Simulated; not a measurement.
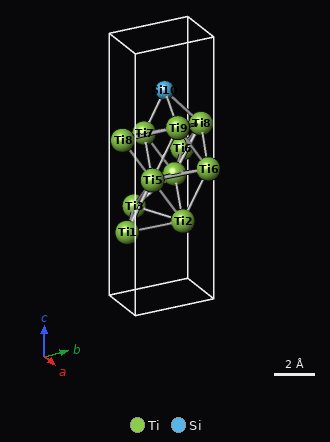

**Figure 1.** The input geometry (ball-and-stick view of the cell of the calculation, with the vacuum cut short, seen slightly off an axis; atoms are numbered from 1 in the order of the input). An atom can appear more than once, as a periodic image.

Run report: Ti₉Si, geometry relaxation (part 1 of 2)

- system: Ti₉Si (slab, 10 atoms in the cell)
- method: DFT PBE, scalar-relativistic, plane waves, PAW, PAW set soft_1, no spin polarisation

The structure derives from a Materials Project entry. The input holds or restrains some coordinates. Forces given for the steps count only the free coordinates. Figures and captions count atoms from 1; the log counts them from 0 in places.

Input file
```yaml
crystal:
  lattice:
    - [4.5793473381, 0.0, 0.0]
    - [-2.289673669, 4.8731803173, 0.0]
    - [0.0, 0.0, 20.8008028311]
  atoms:
    - { symbol: Ti, position: [0.5259511637, 0.0519023274, 0.19230027] }
    - { symbol: Ti, position: [0.8311413964, 0.6622827928, 0.2107665519] }
    - { symbol: Ti, position: [0.1363316291, 0.2726632583, 0.229232834] }
    - { symbol: Ti, position: [0.3570925601, 0.7141851202, 0.3030979621] }
    - { symbol: Ti, position: [0.6640847992, 0.3281368264, 0.3193552711] }
    - { symbol: Ti, position: [0.9697449144, 0.9393324533, 0.3378269322] }
    - { symbol: Ti, position: [0.1905287611, 0.3816414126, 0.4115069858] }
    - { symbol: Ti, position: [0.5011079414, 0.0025593214, 0.4254608482] }
    - { symbol: Ti, position: [0.8026484359, 0.605537828, 0.4471367238] }
    - { symbol: Si, position: [1.3026484359, 0.605537828, 0.5159915692] }
basis:
  ecutwfc: 420
kpoints:
  mp_grid: { grid: [7, 6, 1] }
hamiltonian:
  xc: pbe
  pseudopotentials: { kind: paw, paw: { folder: soft_1 } }
scf:
  occupations: { method: gaussian, width: 0.1 }
output:
  forces: true
  eigenvalues: true
relax:
  adjacent_minimum: "off"
  f_tol: 0.025
  max_steps: 16
  constraints: [{ sites: [0, 1, 2, 3, 4, 5, 6, 7, 8] }, { sites: [9], fix: xy }]
efield:
  axis: 3
  dipole_correction: true
  ramp_width: 0.04
```

Command:
```bash
dft run input.yaml --threads 4 --pin off --max-ram 12288MiB --backend cpu --events-out ev --progress --plain --runs-dir out
```

Log
```
Engine: dft, aarch64-unknown-linux-gnu
Pseudopotentials: kind: paw
Pseudopotential: Ti, paw, valence charge 12, recommended cutoff 420 eV (normal), [file]
Pseudopotential: Si, paw, valence charge 4, recommended cutoff 420 eV (normal), [file]
Functional definition: PBE
  parameter kappa = 0.804
  parameter beta = 0.06672455060314922
  exchange = pbe_x(kappa = kappa, mu = beta*pi^2/3)
  correlation = pbe_c(beta = beta)
Crystal: 10 atoms, lattice volume = 464.190 Å³
Basis set: ecut = 420 eV, 9023 PW (Γ), exchange–correlation on 64×72×288 points (8 copies of the dense FFT grid, shifted against one another)
Bands: 68, of which v1, the nominal top of the filled ones, is band 56 counted from 1 (55 counted from 0)
Symmetry: 1 space group operations
Space group: P1 (ITA 1), of the structure as read, at distance tolerance 7.7e-5 Å
k-points: 22 of 42 (time reversal used)
Non-local potential: Ti, projectors of the file, l = 0: 3, l = 1: 2, l = 2: 3, l = 3: 1
Non-local potential: Si, projectors of the file, l = 0: 2, l = 1: 2, l = 2: 1
PAW form: soft (Blöchl's): semilocal exchange-correlation on the pseudo side does not see the compensation charge
PAW one-centre angular grid: Ti, 590 points (default); XC on 64 Gauss nodes
PAW one-centre angular grid: Si, 110 points (default); XC on 64 Gauss nodes
Initial density: superposition of atomic densities (neutral atoms: chi_scale 0, normalization atom)
Initial wavefunctions: pseudopotential atomic-orbital guess
Functional: x = pbe(κ = 0.804, μ = 0.2195149727645171), c = pbe(β = 0.06672455060314922)
SCF iter   1: F=—  HF=-23136.763616 eV  |F-HF|=—  |Δ(HF+E_count)|=         —  Δρ=5.51e-2  dr2=1.22e2  ethr=3.10e-3  p=0.000 e·Å  D=2.16e-7 V/Å  ΔV_dip=-0.00 eV  dr2_dipole=2.78e0  V_vac-E_F(+/−)=8.04/8.04 eV  ⟨swp⟩=9.9  Hψ=7162  notcnv=0
efield: sawtooth ramp at fractional position 0.8341 (placed from the atoms, in the widest stretch of the axis that holds none; the zero of the levels goes with the place), width 0.0400; the density the first Hamiltonian is built on has a dipole p = 0.000 e·Å; the dipole correction subtracts the counter field D = 2.16e-7 V/Å, which shifts the + side's vacuum level by -0.00 eV against the − side's; the planar-averaged density in the ramp window peaks in size at 4.5e-7 e/Å³
preconditioner: auto → LDOS  [metal: Δε(μ)=0.024 eV  Ē_g=2.862 eV  σ=0.100 eV  W_gap=0.14  n_scr=80 (ndim 8)  ℏωp=10.9 eV  f_vac=0.519  D(μ)=13.63/eV (n_scr^D=84)  β→1.0]
SCF iter   2: F=—  HF=-23135.646528 eV  |F-HF|=—  |Δ(HF+E_count)|=    1.12e0  Δρ=6.95e-2  dr2=2.10e2  ethr=3.10e-3  p=-0.506 e·Å  D=-1.97e-1 V/Å  ΔV_dip=4.10 eV  dr2_dipole=6.09e1  V_vac-E_F(+/−)=4.51/0.41 eV  ⟨swp⟩=11.9  Hψ=6838  notcnv=0  defer=87
SCF iter   3: F=—  HF=-23127.964936 eV  |F-HF|=—  |Δ(HF+E_count)|=    7.68e0  Δρ=1.56e-2  dr2=4.02e0  ethr=3.10e-3  p=-0.117 e·Å  D=-4.54e-2 V/Å  ΔV_dip=0.94 eV  dr2_dipole=7.02e-1  V_vac-E_F(+/−)=5.34/4.40 eV  ⟨swp⟩=10.2  Hψ=6038  notcnv=0  defer=62
SCF iter   4: F=—  HF=-23127.874705 eV  |F-HF|=—  |Δ(HF+E_count)|=   9.02e-2  Δρ=5.50e-3  dr2=3.62e-1  ethr=3.10e-3  p=-0.108 e·Å  D=-4.22e-2 V/Å  ΔV_dip=0.88 eV  dr2_dipole=5.89e-2  V_vac-E_F(+/−)=5.32/4.45 eV  ⟨swp⟩=3.5  Hψ=2267  notcnv=0  defer=58
SCF iter   5: F=—  HF=-23127.871458 eV  |F-HF|=—  |Δ(HF+E_count)|=   3.25e-3  Δρ=3.40e-3  dr2=1.07e-1  ethr=3.23e-4  p=-0.118 e·Å  D=-4.59e-2 V/Å  ΔV_dip=0.96 eV  dr2_dipole=8.87e-4  V_vac-E_F(+/−)=5.17/4.22 eV  ⟨swp⟩=2.6  Hψ=2245  notcnv=0  defer=60
SCF iter   6: F=—  HF=-23127.869208 eV  |F-HF|=—  |Δ(HF+E_count)|=   2.25e-3  Δρ=8.91e-4  dr2=1.48e-2  ethr=9.57e-5  p=-0.118 e·Å  D=-4.60e-2 V/Å  ΔV_dip=0.96 eV  dr2_dipole=2.88e-3  V_vac-E_F(+/−)=5.07/4.12 eV  ⟨swp⟩=2.1  Hψ=1952  notcnv=0  defer=57
SCF iter   7: F=—  HF=-23127.869946 eV  |F-HF|=—  |Δ(HF+E_count)|=   7.38e-4  Δρ=3.25e-4  dr2=8.19e-4  ethr=1.32e-5  p=-0.120 e·Å  D=-4.69e-2 V/Å  ΔV_dip=0.98 eV  dr2_dipole=2.81e-5  V_vac-E_F(+/−)=5.03/4.06 eV  ⟨swp⟩=2.3  Hψ=1987  notcnv=0  defer=58
SCF iter   8: F=—  HF=-23127.870158 eV  |F-HF|=—  |Δ(HF+E_count)|=   2.12e-4  Δρ=1.32e-4  dr2=4.55e-4  ethr=7.32e-7  p=-0.122 e·Å  D=-4.77e-2 V/Å  ΔV_dip=0.99 eV  dr2_dipole=2.08e-4  V_vac-E_F(+/−)=5.03/4.04 eV  ⟨swp⟩=3.0  Hψ=2126  notcnv=0  defer=57
SCF iter   9: F=—  HF=-23127.870180 eV  |F-HF|=—  |Δ(HF+E_count)|=   2.19e-5  Δρ=6.62e-5  dr2=9.12e-5  ethr=4.06e-7  p=-0.124 e·Å  D=-4.85e-2 V/Å  ΔV_dip=1.01 eV  dr2_dipole=2.54e-6  V_vac-E_F(+/−)=5.03/4.02 eV  ⟨swp⟩=2.1  Hψ=1630  notcnv=0  defer=57
SCF iter  10: F=—  HF=-23127.870181 eV  |F-HF|=—  |Δ(HF+E_count)|=   1.03e-6  Δρ=3.17e-5  dr2=3.13e-5  ethr=8.14e-8  p=-0.125 e·Å  D=-4.89e-2 V/Å  ΔV_dip=1.02 eV  dr2_dipole=4.86e-6  V_vac-E_F(+/−)=5.03/4.01 eV  ⟨swp⟩=2.3  Hψ=1782  notcnv=0  defer=57
SCF iter  11: F=-23127.870173 eV  HF=-23127.870183 eV  |F-HF|=1.08e-5  |Δ(HF+E_count)|=   2.47e-6  Δρ=2.39e-5  dr2=1.04e-5  ethr=1.40e-8  p=-0.126 e·Å  D=-4.91e-2 V/Å  ΔV_dip=1.02 eV  dr2_dipole=1.48e-6  V_vac-E_F(+/−)=5.03/4.01 eV  ⟨swp⟩=23.4  Hψ=8239  notcnv=0
SCF 1 converged in 11 iterations: F = -23127.870173 eV  dr2 = 1.04e-5
  greatest PAW one-centre occupation: 0.999 electrons in one spin orbital (limit 2), on the Ti atom at site 4 (counted from 0), in its partial waves of l = 0
relax step   1: F+E_penalty+E_count = -23127.87017251 eV  Δ(F+E_penalty+E_count) = +0.000e0 eV  max|allowed force component| = 3.633e-1 eV/Å  Δτ_max = 0.0000 Å  (11 SCF iters, dr2 threshold 1.56e-5 eV, accepted)
Initial density: handed on by an earlier stage of this run
Initial wavefunctions: those handed on with the density
iter 1 solved again at ethr=8.21e-5 eV; its pass at ethr=3.10e-3 eV (dr2=9.19e-2 eV) is discarded
SCF iter   1: F=—  HF=-23127.880011 eV  |F-HF|=—  |Δ(HF+E_count)|=         —  Δρ=1.55e-3  dr2=9.58e-2  ethr=8.21e-5  p=-0.126 e·Å  D=-4.91e-2 V/Å  ΔV_dip=1.02 eV  dr2_dipole=2.66e-2  V_vac-E_F(+/−)=5.04/4.01 eV  ⟨swp⟩=1.0  Hψ=3671  notcnv=0  defer=36
efield: sawtooth ramp at fractional position 0.8341 (handed on by an earlier solve), width 0.0400; the density the first Hamiltonian is built on has a dipole p = -0.126 e·Å; the dipole correction subtracts the counter field D = -4.91e-2 V/Å, which shifts the + side's vacuum level by +1.02 eV against the − side's; the planar-averaged density in the ramp window peaks in size at 3.1e-6 e/Å³
preconditioner: auto → LDOS  [metal: Δε(μ)=0.021 eV  Ē_g=2.449 eV  σ=0.100 eV  W_gap=0.12  n_scr=80 (ndim 8)  ℏωp=10.9 eV  f_vac=0.535  D(μ)=17.32/eV (n_scr^D=132)  β→1.0]
SCF iter   2: F=—  HF=-23127.877854 eV  |F-HF|=—  |Δ(HF+E_count)|=   2.16e-3  Δρ=7.65e-4  dr2=5.47e-3  ethr=8.21e-5  p=-0.122 e·Å  D=-4.75e-2 V/Å  ΔV_dip=0.99 eV  dr2_dipole=7.52e-5  V_vac-E_F(+/−)=4.99/4.01 eV  ⟨swp⟩=2.0  Hψ=1735  notcnv=0  defer=36
SCF iter   3: F=—  HF=-23127.877559 eV  |F-HF|=—  |Δ(HF+E_count)|=   2.95e-4  Δρ=3.13e-4  dr2=1.14e-3  ethr=4.88e-6  p=-0.126 e·Å  D=-4.89e-2 V/Å  ΔV_dip=1.02 eV  dr2_dipole=6.84e-6  V_vac-E_F(+/−)=5.02/4.00 eV  ⟨swp⟩=2.4  Hψ=2226  notcnv=0  defer=36
SCF iter   4: F=—  HF=-23127.877446 eV  |F-HF|=—  |Δ(HF+E_count)|=   1.14e-4  Δρ=5.50e-5  dr2=5.63e-5  ethr=1.02e-6  p=-0.125 e·Å  D=-4.87e-2 V/Å  ΔV_dip=1.01 eV  dr2_dipole=8.26e-6  V_vac-E_F(+/−)=5.02/4.00 eV  ⟨swp⟩=2.0  Hψ=1928  notcnv=0  defer=37
SCF iter   5: F=—  HF=-23127.877448 eV  |F-HF|=—  |Δ(HF+E_count)|=   2.25e-6  Δρ=3.04e-5  dr2=8.29e-6  ethr=7.36e-9  p=-0.125 e·Å  D=-4.87e-2 V/Å  ΔV_dip=1.01 eV  dr2_dipole=3.47e-9  V_vac-E_F(+/−)=5.02/4.00 eV  ⟨swp⟩=14.1  Hψ=6701  notcnv=0
SCF iter   6: F=-23127.877449 eV  HF=-23127.877449 eV  |F-HF|=1.34e-7  |Δ(HF+E_count)|=   1.21e-6  Δρ=7.27e-6  dr2=5.23e-7  ethr=7.36e-9  p=-0.125 e·Å  D=-4.86e-2 V/Å  ΔV_dip=1.01 eV  dr2_dipole=6.37e-8  V_vac-E_F(+/−)=5.02/4.00 eV  ⟨swp⟩=5.2  Hψ=4490  notcnv=0
SCF 2 converged in 6 iterations: F = -23127.877449 eV  dr2 = 5.23e-7
relax step   2: F+E_penalty+E_count = -23127.87744909 eV  Δ(F+E_penalty+E_count) = -7.277e-3 eV  max|allowed force component| = 3.887e-3 eV/Å  Δτ_max = 0.0389 Å  (6 SCF iters, dr2 threshold 8.25e-6 eV, accepted)
iter 1 solved again at ethr=4.61e-10 eV; its pass at ethr=3.10e-3 eV (dr2=5.16e-7 eV) is discarded
SCF iter   1: F=—  HF=-23127.877483 eV  |F-HF|=—  |Δ(HF+E_count)|=         —  Δρ=7.32e-6  dr2=5.14e-7  ethr=4.61e-10  p=-0.125 e·Å  D=-4.86e-2 V/Å  ΔV_dip=1.01 eV  dr2_dipole=5.62e-8  V_vac-E_F(+/−)=5.02/4.00 eV  ⟨swp⟩=1.1  Hψ=3654  notcnv=0
efield: sawtooth ramp at fractional position 0.8341 (handed on by an earlier solve), width 0.0400; the density the first Hamiltonian is built on has a dipole p = -0.125 e·Å; the dipole correction subtracts the counter field D = -4.86e-2 V/Å, which shifts the + side's vacuum level by +1.01 eV against the − side's; the planar-averaged density in the ramp window peaks in size at 3.0e-6 e/Å³
preconditioner: auto → LDOS  [metal: Δε(μ)=0.022 eV  Ē_g=2.447 eV  σ=0.100 eV  W_gap=0.12  n_scr=80 (ndim 8)  ℏωp=10.9 eV  f_vac=0.535  D(μ)=17.16/eV (n_scr^D=128)  β→1.0]
SCF iter   2: F=—  HF=-23127.877449 eV  |F-HF|=—  |Δ(HF+E_count)|=   3.40e-5  Δρ=4.76e-6  dr2=1.39e-7  ethr=4.59e-10  p=-0.125 e·Å  D=-4.86e-2 V/Å  ΔV_dip=1.01 eV  dr2_dipole=2.55e-9  V_vac-E_F(+/−)=5.02/4.00 eV  ⟨swp⟩=2.1  Hψ=2337  notcnv=0
SCF iter   3: F=-23127.877449 eV  HF=-23127.877450 eV  |F-HF|=2.40e-8  |Δ(HF+E_count)|=   4.10e-8  Δρ=2.26e-6  dr2=4.68e-8  ethr=8.93e-11  p=-0.125 e·Å  D=-4.86e-2 V/Å  ΔV_dip=1.01 eV  dr2_dipole=2.30e-9  V_vac-E_F(+/−)=5.02/4.00 eV  ⟨swp⟩=5.0  Hψ=4965  notcnv=0
SCF 3 converged in 3 iterations: F = -23127.877449 eV  dr2 = 4.68e-8
relax step   3: F+E_penalty+E_count = -23127.87744949 eV  Δ(F+E_penalty+E_count) = -3.991e-7 eV  max|allowed force component| = 3.632e-3 eV/Å  Δτ_max = 0.0000 Å  (3 SCF iters, accepted)
```

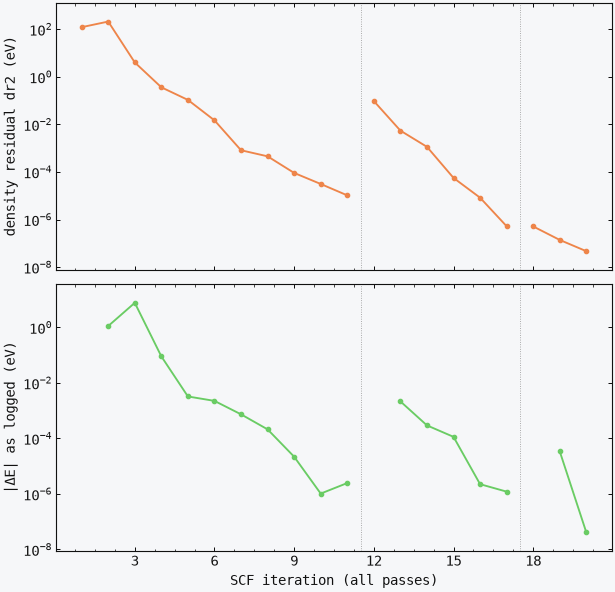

**Figure 2.** Convergence of the self-consistent field: density residual dr2 and size of the energy change against the SCF iteration. The dotted lines part the SCF passes of the relaxation: geometry steps, rejected trials and re-solves on a re-selected basis. The passes take 11, 6 and 3 iterations.

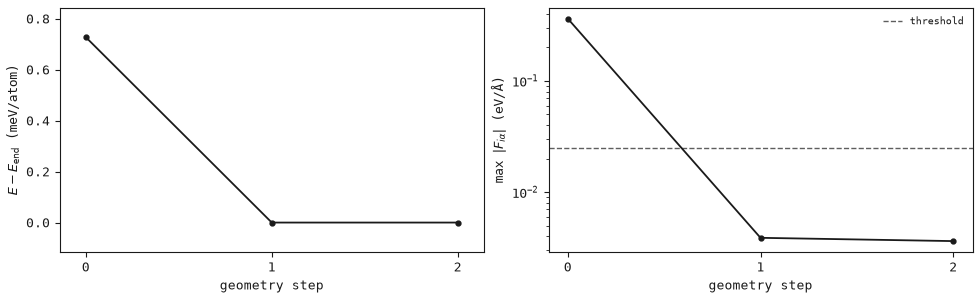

**Figure 3.** Progress of the restrained relaxation, step by step (the first geometry is step 0 here and step 1 in the log).

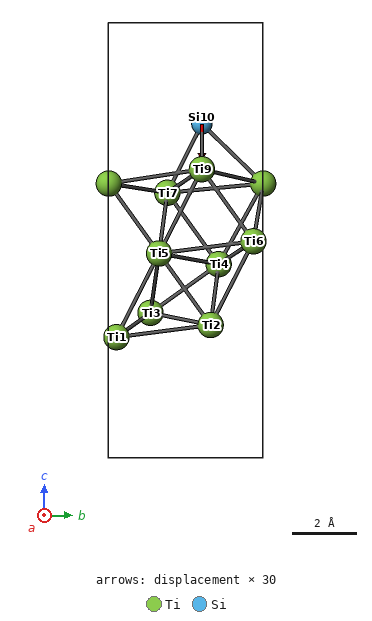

**Figure 4.** The starting structure with the displacements as red arrows, magnified 30 times (ball-and-stick view of the cell of the calculation, with the vacuum cut short, along the a axis). The largest move is that of Si10, 0.039 Å. Ti stays in place. The cell doesn't change. Distances before and after: Ti7–Si10 2.432 → 2.397 Å, Ti8–Si10 2.700 → 2.673 Å, Ti9–Si10 2.701 → 2.680 Å. After 2 geometry steps the energy has fallen by 0.7 meV per atom. The largest force component goes from 0.36 to 0.0036 eV/Å. (Atoms are counted from 1 in the order of the input.)

Timing: the PBE relaxation behind this (10 atoms in its input) took 77 s of wall time on 4 threads of Arm Neoverse V1, with a peak memory of 1.3 GiB. The host was shared, and the program was a development build.
